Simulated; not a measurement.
## Single-point calculation of Ir

- system: Ir (slab, 12 atoms in the cell)
- method: DFT PBE+D3(BJ), scalar-relativistic, plane waves, PAW, PAW set soft_1, no spin polarisation

The structure derives from an entry of the Crystallography Open Database.

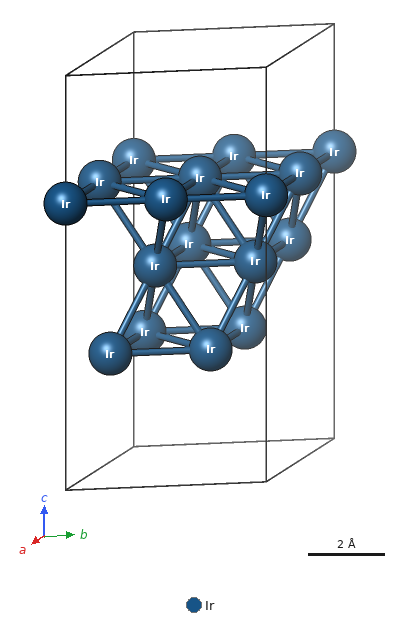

Figure 1. The structure as given in the input (ball-and-stick view of the cell of the calculation, with the vacuum cut short, seen slightly off an axis). Near neighbours in the crystal (not all of them lie inside the picture): Ir has 9 Ir at 2.68 to 2.72 Å; Ir has 12 Ir at 2.68 to 2.72 Å.

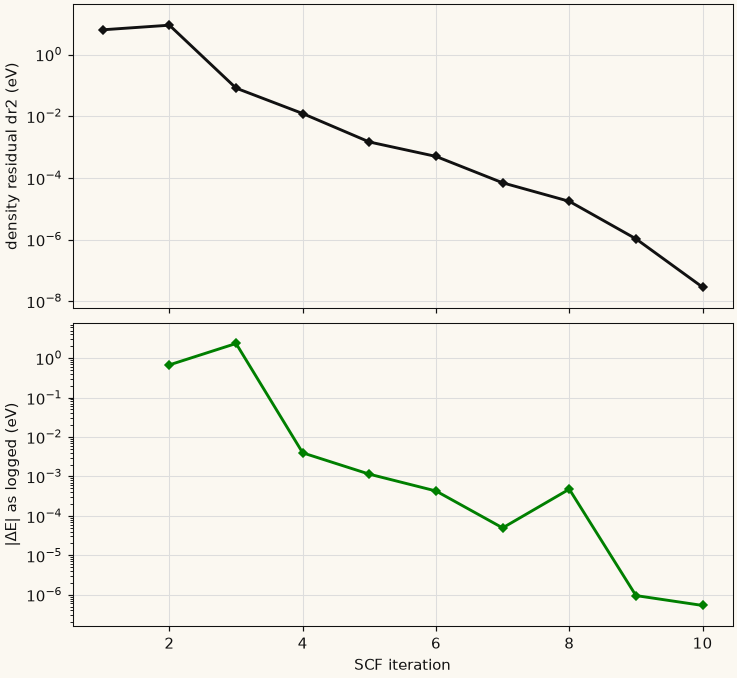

Figure 2. Convergence of the self-consistent field: density residual dr2 and size of the energy change against the SCF iteration. The residual falls almost steadily, with no more than small rises.

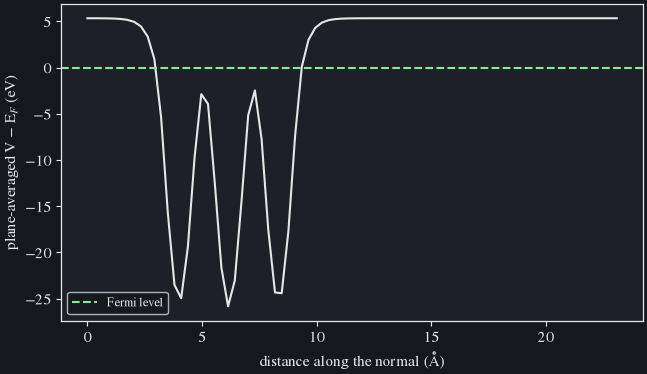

Figure 3. Plane average of the electrostatic potential energy of an electron across the cell, from the Fermi level. The vacuum level lies 5.33 eV above the Fermi level.

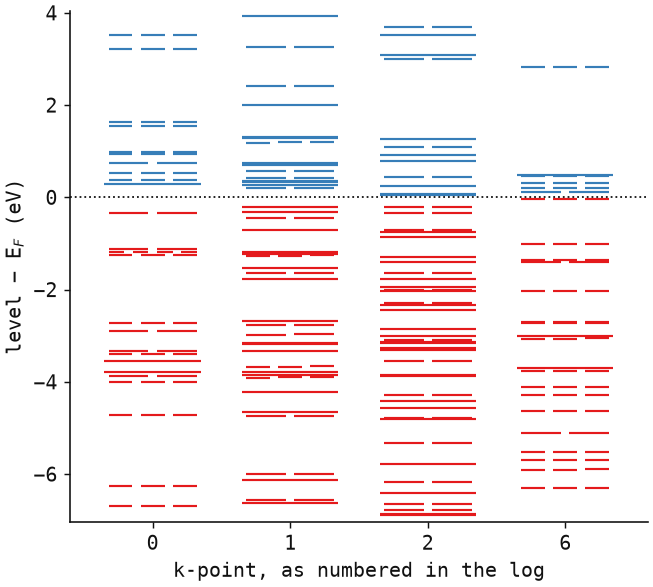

Figure 4. Kohn–Sham levels near the Fermi level (dotted) at the few k-points that the log prints; levels within 0.02 eV of each other stand side by side. The system is metallic on the full mesh.

The input and output of the run follow.

Input file:
```yaml
crystal:
  lattice:
    - [5.4309029927, 0.0, 0.0]
    - [-2.7154514963, 4.7032999572, 0.0]
    - [0.0, 0.0, 23.3903533333]
  atoms:
    - { symbol: Ir, position: [0.3333333333, 0.1666666667, 0.1710106702] }
    - { symbol: Ir, position: [0.3333333333, 0.6666666667, 0.1710106702] }
    - { symbol: Ir, position: [0.8333333333, 0.1666666667, 0.1710106702] }
    - { symbol: Ir, position: [0.8333333333, 0.6666666667, 0.1710106702] }
    - { symbol: Ir, position: [0.1666666667, 0.3333333333, 0.2637950696] }
    - { symbol: Ir, position: [0.1666666667, 0.8333333333, 0.2637950696] }
    - { symbol: Ir, position: [0.6666666667, 0.3333333333, 0.2637950696] }
    - { symbol: Ir, position: [0.6666666667, 0.8333333333, 0.2637950696] }
    - { symbol: Ir, position: [0.0, 0.0, 0.3565723533] }
    - { symbol: Ir, position: [0.0, 0.5, 0.3565723533] }
    - { symbol: Ir, position: [0.5, 0.0, 0.3565723533] }
    - { symbol: Ir, position: [0.5, 0.5, 0.3565723533] }
basis:
  ecutwfc: 420
kpoints:
  mp_grid: { grid: [6, 6, 1] }
hamiltonian:
  xc: pbe
  pseudopotentials: { kind: paw, paw: { folder: soft_1 } }
  dispersion: d3bj
scf:
  occupations: { method: gaussian, width: 0.1 }
output:
  forces: true
  eigenvalues: true
efield:
  axis: 3
  dipole_correction: true
  ramp_width: 0.04
```

Launched with:
```bash
dft run input.yaml --threads 4 --pin off --max-ram 12288MiB --backend cpu --events-out ev --progress --plain --runs-dir out
```

What the program printed:
```
Engine: dft, aarch64-unknown-linux-gnu
Pseudopotentials: kind: paw
Pseudopotential: Ir, paw, valence charge 17, recommended cutoff 420 eV (normal), [file]
Functional definition: PBE
  parameter kappa = 0.804
  parameter beta = 0.06672455060314922
  exchange = pbe_x(kappa = kappa, mu = beta*pi^2/3)
  correlation = pbe_c(beta = beta)
Crystal: 12 atoms, lattice volume = 597.464 Å³
Basis set: ecut = 420 eV, 11581 PW (Γ), exchange–correlation on 80×80×320 points (8 copies of the dense FFT grid, shifted against one another)
Bands: 123, of which v1, the nominal top of the filled ones, is band 102 counted from 1 (101 counted from 0)
Symmetry: 24 space group operations
Space group: P3m1 (ITA 156), of the structure as read, at distance tolerance 8.4e-5 Å
k-points: 7 of 36 (time reversal used)
Non-local potential: Ir, projectors of the file, l = 0: 3, l = 1: 2, l = 2: 2, l = 3: 1
PAW form: soft (Blöchl's): semilocal exchange-correlation on the pseudo side does not see the compensation charge
PAW one-centre angular grid: Ir, 590 points (default); XC on 64 Gauss nodes
Initial density: superposition of atomic densities (neutral atoms: chi_scale 0, normalization atom)
Initial wavefunctions: pseudopotential atomic-orbital guess
Functional: x = pbe(κ = 0.804, μ = 0.2195149727645171), c = pbe(β = 0.06672455060314922)
iter 1 solved again at ethr=3.09e-3 eV; its pass at ethr=3.10e-3 eV (dr2=6.31e0 eV) is discarded
SCF iter   1: F=—  HF=-143242.112330 eV  |F-HF|=—  |Δ(HF+E_count)|=         —  Δρ=2.73e-2  dr2=6.33e0  ethr=3.09e-3  p=-0.000 e·Å  D=-1.34e-7 V/Å  ΔV_dip=0.00 eV  dr2_dipole=4.09e-7  V_vac-E_F(+/−)=6.51/6.51 eV  ⟨swp⟩=1.7  Hψ=5038  notcnv=0
efield: sawtooth ramp at fractional position 0.7438 (placed from the atoms, in the widest stretch of the axis that holds none; the zero of the levels goes with the place), width 0.0400; the density the first Hamiltonian is built on has a dipole p = -0.000 e·Å; the dipole correction subtracts the counter field D = -1.34e-7 V/Å, which shifts the + side's vacuum level by +0.00 eV against the − side's; the planar-averaged density in the ramp window peaks in size at 2.1e-7 e/Å³
preconditioner: auto → LDOS  [insulator: Δε(μ)=0.152 eV  Ē_g=6.305 eV  σ=0.100 eV  W_gap=0.62  n_scr=94 (ndim 8)  ℏωp=15.8 eV  f_vac=0.644  D(μ)=12.28/eV (n_scr^D=80)  ε∞_Penn≈7.3  β→1.0]
SCF iter   2: F=—  HF=-143242.786449 eV  |F-HF|=—  |Δ(HF+E_count)|=   6.74e-1  Δρ=2.89e-2  dr2=8.92e0  ethr=3.09e-3  p=0.002 e·Å  D=5.80e-4 V/Å  ΔV_dip=-0.01 eV  dr2_dipole=8.99e-6  V_vac-E_F(+/−)=5.10/5.11 eV  ⟨swp⟩=5.3  Hψ=2333  notcnv=0  defer=9
SCF iter   3: F=—  HF=-143240.435701 eV  |F-HF|=—  |Δ(HF+E_count)|=    2.35e0  Δρ=3.60e-3  dr2=8.14e-2  ethr=3.09e-3  p=0.001 e·Å  D=2.41e-4 V/Å  ΔV_dip=-0.01 eV  dr2_dipole=4.89e-6  V_vac-E_F(+/−)=5.62/5.62 eV  ⟨swp⟩=3.1  Hψ=1732  notcnv=0  defer=60
SCF iter   4: F=—  HF=-143240.439658 eV  |F-HF|=—  |Δ(HF+E_count)|=   3.96e-3  Δρ=1.57e-3  dr2=1.22e-2  ethr=3.99e-5  p=0.000 e·Å  D=2.31e-5 V/Å  ΔV_dip=-0.00 eV  dr2_dipole=4.20e-6  V_vac-E_F(+/−)=5.41/5.41 eV  ⟨swp⟩=3.1  Hψ=1774  notcnv=0  defer=66
SCF iter   5: F=—  HF=-143240.438516 eV  |F-HF|=—  |Δ(HF+E_count)|=   1.14e-3  Δρ=4.45e-4  dr2=1.46e-3  ethr=5.97e-6  p=0.000 e·Å  D=9.25e-5 V/Å  ΔV_dip=-0.00 eV  dr2_dipole=4.15e-8  V_vac-E_F(+/−)=5.39/5.39 eV  ⟨swp⟩=3.9  Hψ=2086  notcnv=0  defer=66
SCF iter   6: F=—  HF=-143240.438944 eV  |F-HF|=—  |Δ(HF+E_count)|=   4.27e-4  Δρ=1.66e-4  dr2=4.97e-4  ethr=7.16e-7  p=-0.000 e·Å  D=-3.56e-5 V/Å  ΔV_dip=0.00 eV  dr2_dipole=3.89e-7  V_vac-E_F(+/−)=5.35/5.35 eV  ⟨swp⟩=2.1  Hψ=1165  notcnv=0  defer=66
SCF iter   7: F=—  HF=-143240.438894 eV  |F-HF|=—  |Δ(HF+E_count)|=   4.95e-5  Δρ=6.92e-5  dr2=6.93e-5  ethr=2.44e-7  p=0.000 e·Å  D=3.85e-5 V/Å  ΔV_dip=-0.00 eV  dr2_dipole=2.25e-7  V_vac-E_F(+/−)=5.34/5.34 eV  ⟨swp⟩=2.3  Hψ=1170  notcnv=0  defer=66
SCF iter   8: F=—  HF=-143240.439370 eV  |F-HF|=—  |Δ(HF+E_count)|=   4.75e-4  Δρ=3.06e-5  dr2=1.74e-5  ethr=3.40e-8  p=-0.000 e·Å  D=-1.52e-5 V/Å  ΔV_dip=0.00 eV  dr2_dipole=3.47e-8  V_vac-E_F(+/−)=5.34/5.34 eV  ⟨swp⟩=2.9  Hψ=1558  notcnv=0  defer=66
SCF iter   9: F=—  HF=-143240.439371 eV  |F-HF|=—  |Δ(HF+E_count)|=   9.51e-7  Δρ=1.00e-5  dr2=1.06e-6  ethr=8.54e-9  p=-0.000 e·Å  D=-1.92e-6 V/Å  ΔV_dip=0.00 eV  dr2_dipole=5.00e-11  V_vac-E_F(+/−)=5.33/5.33 eV  ⟨swp⟩=2.1  Hψ=1185  notcnv=0  defer=66
SCF iter  10: F=-143240.439371 eV  HF=-143240.439371 eV  |F-HF|=2.43e-7  |Δ(HF+E_count)|=   5.34e-7  Δρ=2.83e-6  dr2=2.87e-8  ethr=4.90e-11  p=-0.000 e·Å  D=-1.96e-6 V/Å  ΔV_dip=0.00 eV  dr2_dipole=7.16e-11  V_vac-E_F(+/−)=5.33/5.33 eV  ⟨swp⟩=14.6  Hψ=4939  notcnv=0
SCF 1 converged in 10 iterations: F = -143240.439371 eV  dr2 = 2.87e-8
  greatest PAW one-centre occupation: 1.000 electrons in one spin orbital (limit 2), on the Ir atom at site 7 (counted from 0), in its partial waves of l = 0
SCF converged after 10 iterations
Free energy (F): -143240.439371 eV
Harris-Foulkes:  -143240.439371 eV  (|F-HF|=2.43e-7)
Internal energy: -143240.357885 eV  (E = F + TS)
E sigma→0 (E₀):  -143240.398628 eV
Entropy (-TS):   -0.081487 eV (-6.791 meV/atom)
Fermi energy:    3.498177 eV
Dipole field:    D = 0.000005 V/Å  (p = 0.000015 e·Å, saw-weighted, corrected)
Work function:   Φ+ = 5.3338 eV   Φ− = 5.3339 eV
Levels:          The Fermi level and band energies are counted from a zero that moves with the ramp; work functions are not
--- Per-component energies (eV) ---
  E_band       = -5468.703233
  E_kinetic    = 6465.251317
  E_local      = -320473.412149  (includes V_loc(G=0)·N_el)
  E_nonlocal   = 2281.589482
  E_hartree    = 156345.447496
  E_xc         = -2752.492807
  E_vxc        = -3065.769831  (∫ρ·V_xc dr)
  E_paw        = -111182.253298  (= ΣΔE_a)
  E_vpaw       = -3367.227059  (= ΣTr[D̂ρ^β])
  E_aug_tail   = 0.004175  (compensation charges beyond the density's cutoff)
  E_efield     = 0.000000  (sawtooth field / dipole correction)
  E_vefield    = -0.000000  (∫n·V_field dr)
  E_ewald      = 126081.319638
  E_disp       = -5.811738  (pairwise vdW)
  E_smearing   = -0.081487  (= −TS)
  E_closure    = 0.000000  (closes the sum)
  Σ components = -143240.439371   (vs F -143240.439371, Δ=0.00e0)
--- Forces (eV/Å), atoms counted from 1 ---
  atom   1  Ir     0.00000000    -0.00000000     0.00104735
  atom   2  Ir    -0.00000000    -0.00000000     0.00104735
  atom   3  Ir     0.00000000    -0.00000000     0.00104735
  atom   4  Ir     0.00000000    -0.00000000     0.00104735
  atom   5  Ir     0.00000000     0.00000000    -0.00163156
  atom   6  Ir     0.00000000     0.00000000    -0.00163156
  atom   7  Ir     0.00000000     0.00000000    -0.00163156
  atom   8  Ir     0.00000000     0.00000000    -0.00163156
  atom   9  Ir    -0.00000000     0.00000000     0.00056905
  atom  10  Ir    -0.00000000     0.00000000     0.00056905
  atom  11  Ir    -0.00000000     0.00000000     0.00056905
  atom  12  Ir    -0.00000000     0.00000000     0.00056905
  max |Σ_I F_I| component: 6.06e-5 eV/Å
--- Band table (eV; the first three rows and the last of 7) ---
  k-point 0: bands = ["-89.5687", "-89.5240", "-89.5240", "-89.5240", "-88.9398", "-88.9384", "-88.8963", "-88.8963", "-88.8963", "-88.8960", "-88.8960", "-88.8960", "-46.6999", "-46.6999", "-46.6999", "-46.5572", "-46.4486", "-46.4486", "-46.4486", "-46.2240", "-46.2240", "-46.2240", "-46.0718", "-46.0718", "-46.0601", "-46.0601", "-46.0601", "-45.9767", "-45.9767", "-45.9767", "-45.7193", "-45.6384", "-45.6384", "-45.6384", "-45.6110", "-45.6110", "-45.6110", "-45.6010", "-45.6010", "-45.6010", "-45.5942", "-45.5921", "-45.5921", "-45.5921", "-45.4657", "-45.4657", "-45.4617", "-45.4617", "-6.7602", "-4.6367", "-4.3343", "-4.0822", "-4.0822", "-4.0822", "-3.7261", "-3.7261", "-3.7261", "-3.1919", "-3.1919", "-3.1919", "-2.7612", "-2.7612", "-2.7612", "-1.2279", "-1.2279", "-1.2279", "-0.5123", "-0.5123", "-0.5123", "-0.3780", "-0.3780", "-0.2828", "-0.0528", "0.0955", "0.0955", "0.0955", "0.1666", "0.1666", "0.5947", "0.5947", "0.7774", "0.7774", "0.7774", "2.2533", "2.2533", "2.2533", "2.3069", "2.3210", "2.3210", "2.3210", "2.3771", "2.3771", "3.1530", "3.1530", "3.7850", "3.8692", "3.8692", "3.8692", "4.0335", "4.0335", "4.0335", "4.2358", "4.2358", "4.4386", "4.4386", "4.4386", "4.4850", "4.4850", "4.4850", "5.0521", "5.0521", "5.0521", "5.1382", "5.1382", "5.1382", "6.7102", "6.7102", "6.7102", "7.0208", "7.0208", "7.0208", "8.5049", "8.7283"]
  k-point 1: bands = ["-89.5658", "-89.5270", "-89.5240", "-89.5240", "-88.9369", "-88.9356", "-88.8992", "-88.8989", "-88.8963", "-88.8963", "-88.8960", "-88.8960", "-46.6775", "-46.6775", "-46.6604", "-46.5475", "-46.4500", "-46.4438", "-46.4438", "-46.2500", "-46.2500", "-46.2140", "-46.1186", "-46.0821", "-46.0375", "-46.0375", "-46.0213", "-45.9624", "-45.9624", "-45.9513", "-45.7083", "-45.6370", "-45.6369", "-45.6369", "-45.6326", "-45.6326", "-45.6218", "-45.6218", "-45.6014", "-45.5979", "-45.5957", "-45.5930", "-45.5930", "-45.5917", "-45.5035", "-45.5014", "-45.4755", "-45.4712", "-6.4917", "-4.3668", "-4.0728", "-4.0516", "-3.8561", "-3.8561", "-3.6201", "-3.5540", "-3.5540", "-3.1193", "-3.0580", "-3.0580", "-2.6371", "-2.4935", "-2.4935", "-1.2352", "-1.2352", "-1.1580", "-0.7237", "-0.4199", "-0.4044", "-0.4044", "-0.3632", "-0.2873", "-0.1710", "-0.1710", "-0.1696", "0.1634", "0.3081", "0.3401", "0.5097", "0.5251", "0.7197", "0.7197", "0.8165", "1.7353", "1.8512", "1.8512", "1.9587", "2.2330", "2.2330", "2.2512", "2.2707", "2.3149", "2.7866", "3.0566", "3.0566", "3.1759", "3.2772", "3.7097", "3.7097", "3.7741", "3.8224", "3.8424", "3.9173", "3.9173", "4.0750", "4.0750", "4.1943", "4.2508", "4.6756", "4.6907", "4.6907", "4.7851", "4.8136", "5.4992", "5.9092", "5.9092", "6.7658", "6.7658", "7.4212", "8.0453", "8.0453", "8.6891", "8.9483"]
  k-point 2: bands = ["-89.5576", "-89.5352", "-89.5240", "-89.5240", "-88.9289", "-88.9279", "-88.9072", "-88.9067", "-88.8963", "-88.8963", "-88.8960", "-88.8960", "-46.6225", "-46.6225", "-46.5512", "-46.5216", "-46.4614", "-46.4345", "-46.4345", "-46.3113", "-46.3113", "-46.2402", "-46.1864", "-46.1102", "-45.9841", "-45.9841", "-45.9241", "-45.9241", "-45.9146", "-45.8726", "-45.6852", "-45.6839", "-45.6839", "-45.6819", "-45.6819", "-45.6397", "-45.6310", "-45.6214", "-45.6214", "-45.6136", "-45.6007", "-45.5990", "-45.5990", "-45.5761", "-45.5750", "-45.5664", "-45.5024", "-45.4968", "-5.7564", "-4.1679", "-3.6913", "-3.3958", "-3.3596", "-3.2761", "-3.2761", "-3.1516", "-3.1516", "-2.9109", "-2.6653", "-2.6653", "-2.2871", "-1.8188", "-1.8188", "-1.3186", "-1.2970", "-1.2970", "-1.0705", "-0.9289", "-0.7896", "-0.7896", "-0.3790", "-0.3548", "-0.0526", "-0.0526", "0.1900", "0.2383", "0.3426", "0.3706", "0.3994", "0.3994", "0.4975", "0.6396", "1.0616", "1.1530", "1.2042", "1.2042", "1.4570", "1.4783", "1.4783", "1.5491", "1.7267", "1.8649", "1.8649", "2.0925", "2.2112", "2.6461", "2.7559", "2.7985", "2.7985", "3.1619", "3.1672", "3.2890", "3.2890", "3.5477", "3.5700", "3.7469", "3.9472", "3.9472", "4.2908", "4.4176", "4.5860", "4.5860", "4.7665", "6.4869", "6.4869", "6.5769", "7.0066", "7.1891", "7.1891", "8.9199", "8.9199", "9.2278", "9.6043"]
  k-point 6: bands = ["-89.5408", "-89.5408", "-89.5408", "-89.5184", "-88.9126", "-88.9126", "-88.9126", "-88.9120", "-88.9120", "-88.9120", "-88.8909", "-88.8907", "-46.5167", "-46.5167", "-46.4723", "-46.4723", "-46.4723", "-46.4447", "-46.4447", "-46.4447", "-46.4115", "-46.2019", "-46.2019", "-46.2019", "-45.8855", "-45.8761", "-45.8759", "-45.8188", "-45.8134", "-45.8134", "-45.8134", "-45.7849", "-45.7849", "-45.7849", "-45.6448", "-45.6448", "-45.6448", "-45.6092", "-45.6092", "-45.6092", "-45.6071", "-45.6068", "-45.5822", "-45.5822", "-45.5822", "-45.5725", "-45.5725", "-45.5725", "-4.2102", "-4.2102", "-4.2102", "-2.8061", "-2.8061", "-2.8061", "-2.4116", "-2.4112", "-2.3957", "-2.2040", "-2.2040", "-2.2040", "-2.0312", "-2.0312", "-2.0312", "-1.6088", "-1.6086", "-1.1363", "-1.1363", "-1.1363", "-0.7869", "-0.7869", "-0.7869", "-0.6240", "-0.6240", "-0.6240", "-0.2763", "-0.2763", "-0.2763", "-0.2039", "0.4349", "0.4351", "0.4479", "0.4828", "0.7754", "0.7754", "0.7754", "0.8004", "0.8004", "0.8004", "1.4678", "1.4678", "1.4678", "2.1015", "2.1018", "2.1331", "2.1331", "2.1331", "2.4893", "2.4893", "2.4893", "3.4580", "3.4580", "3.4580", "3.6039", "3.6040", "3.7055", "3.7055", "3.7055", "3.8110", "3.8110", "3.8110", "3.9540", "3.9540", "3.9540", "3.9882", "6.3236", "6.3236", "6.3236", "9.2326", "9.2326", "9.2326", "9.2653", "9.4127", "9.4128"]
```

Key numbers:

| quantity | value |
| --- | --- |
| outcome | converged |
| electrons treated | 204 |
| free energy | −143240.4394 eV |
| work function, top face | 5.33 eV |
| work function, bottom face | 5.33 eV |
| Fermi energy | 3.498 eV |
| gap on the k-point mesh | none (metallic) |
| work function (upper face) | 5.33 eV |
| largest force (length of the vector) | 0.002 eV/Å |
| hardware | 4 threads of Arm Neoverse V2, 24 GiB of memory available, shared host |
| wall time | 11 s (CPU time 45 s) |
| peak memory | 1.6 GiB |

Notes:

Spin–orbit coupling is left out, which matters for Ir.
